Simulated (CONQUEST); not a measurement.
# A series of single points on MnBr₂

System: MnBr₂ (P-3m1, 6 atoms in the cell).
Method: Kohn-Sham DFT of a periodic cell, PBEsol, PseudoDojo NC PBEsol, spin-polarised (CONQUEST 1.3).

The 7 runs differ only in the geometry, by an even scaling of the cell at fixed fractional positions. The structure derives from an entry of the Crystallography Open Database.

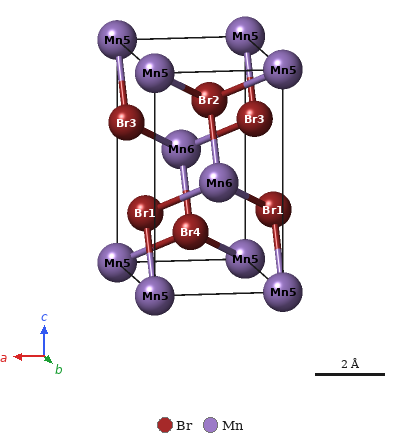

Figure 1. The structure of run 4 (ball-and-stick view of the cell of the calculation, seen at an oblique angle; atoms are numbered from 1 in the order of the input). An atom can appear more than once, as a periodic image.

**Input of run 4**
```
IO.Title MnBr2
IO.Coordinates coords.dat
IO.FractionalAtomicCoords T
IO.Iprint 2
IO.Iprint_init 1
General.NumberOfSpecies 2
General.PseudopotentialType hamann
AtomMove.TypeOfRun static
AtomMove.FullStress T
Grid.PointsAlongX 40
Grid.PointsAlongY 72
Grid.PointsAlongZ 72
DM.SolutionMethod diagon
Diag.MPMesh T
Diag.GammaCentred T
Diag.MPMeshX 7
Diag.MPMeshY 5
Diag.MPMeshZ 4
Diag.kT 0.00183747
minE.SCTolerance 1e-6
SC.MaxIters 100
IO.AtomChargeOutput T
Spin.SpinPolarised T
Spin.FixSpin F
SC.LinearMixingFactor 0.3
SC.MaxPulay 8
%block ChemicalSpeciesLabel
1 79.900 Br
2 54.940 Mn
%endblock
%block Br
Atom.SpinNeUp 3.5000
Atom.SpinNeDn 3.5000
%endblock
%block Mn
Atom.SpinNeUp 9.5000
Atom.SpinNeDn 5.5000
%endblock
```

Command:
```bash
OMP_NUM_THREADS=1 Conquest
```

Lattice vectors (Å) and fractional positions of run 4:
```
   3.820000    0.000000    0.000000
   0.000000    6.190000    0.000000
   0.000000    0.000000    6.616434
Br  0.000000  0.750000  0.333333
Br  0.500000  0.750000  0.833333
Br  0.000000  0.250000  0.666667
Br  0.500000  0.250000  0.166667
Mn  0.000000  0.000000  0.000000
Mn  0.500000  0.000000  0.500000
```

Run 6 has the same physical settings and fractional positions; its lattice vectors (Å) are:
```
   3.870269    0.000000    0.000000
   0.000000    6.271457    0.000000
   0.000000    0.000000    6.703502
```

**Results, with one run withheld**

| run | volume per atom (Å³) | free energy per atom, from the lowest run given (meV) | pressure (GPa) | gap on the mesh (eV) |
| --- | --- | --- | --- | --- |
| 1 | 24.511 | 6.48 | 2.13 | 1.16 |
| 2 | 25.032 | 1.41 | 0.98 | 1.25 |
| 3 | 25.554 | 0.00 | −0.07 | 1.33 |
| 4 | 26.075 | 1.72 | −0.95 | 1.41 |
| 5 | 26.597 | 6.21 | −1.77 | 1.48 |
| 6 | 27.118 | ? | ? | ? |
| 7 | 27.640 | 22.45 | −3.22 | 1.61 |

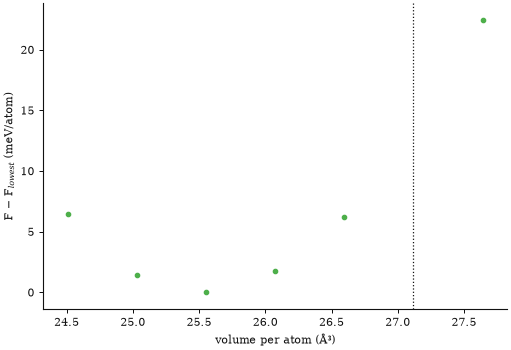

Figure 2. Free energy per atom of the runs given; the dotted line marks run 6.

What should run 6 give?

A cubic polynomial in V^(−2/3) (the Birch–Murnaghan form), fitted to the 6 runs given, misses them by at most 0.03 meV per atom. With x = V^(−2/3) − 0.11433 Å⁻², it reads F = 0.66296 − 1325.9 x + 6.3772e+05 x² + 2.7743e+06 x³ (meV per atom). At run 6 it gives 13.23 meV per atom, and the run itself gives 13.09. The slope of the fit gives a pressure −dF/dV of −2.50 GPa there, and the run prints −2.48 GPa. The fit has its minimum at 25.521 Å³ per atom, where V d²F/dV² gives 48 GPa. Cell shape and fractional positions are held, so this is the stiffness under even scaling; the relaxed bulk modulus wasn't computed and can be far lower in a crystal of layers, chains or molecules like this one. The gap on the mesh goes, without turning, from 1.16 eV in run 1 to 1.61 eV in run 7; run 6 has 1.54 eV. These are gaps of this functional on this mesh, which can miss the band edges; they aren't the measured gap.

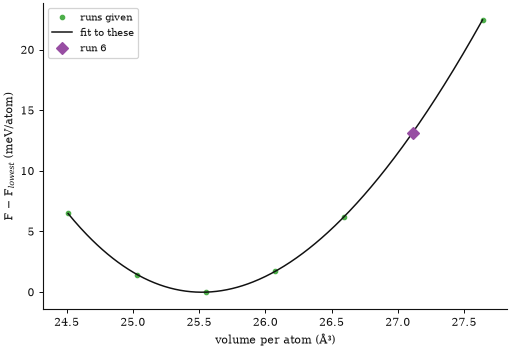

Figure 3. The fit and the withheld run.

**Some lines of the output (run 6)**
```
[...]
      Using Fermi-Dirac smearing
          Free Energy (E-TS)               :      -280.515600717014365 Ha
          DFT Total Energy                 :      -280.542540493359411 Ha
          DFT Total Energy                 :      -280.547282744591712 Ha
          DFT Total Energy                 :      -280.547481649474321 Ha
          DFT Total Energy                 :      -280.548512480430645 Ha
          DFT Total Energy                 :      -280.548586125883446 Ha
          DFT Total Energy                 :      -280.548586641361737 Ha
          DFT Total Energy                 :      -280.548589363315557 Ha
          DFT Total Energy                 :      -280.548590627631256 Ha
      |* DFT total energy        =      -280.548590627631256 Ha
    force: Average pressure:     -2.48324474 GPa
```

Notes: With a small basis of atomic orbitals these values can differ much from converged plane-wave results.

Cost: 7 timed runs behind this (PBEsol equation of state) took 2.4 to 3 min of wall time each (median 2.8 min), on one thread of AMD EPYC 7R43 (Zen 3). The hosts were shared, so the times are rough.
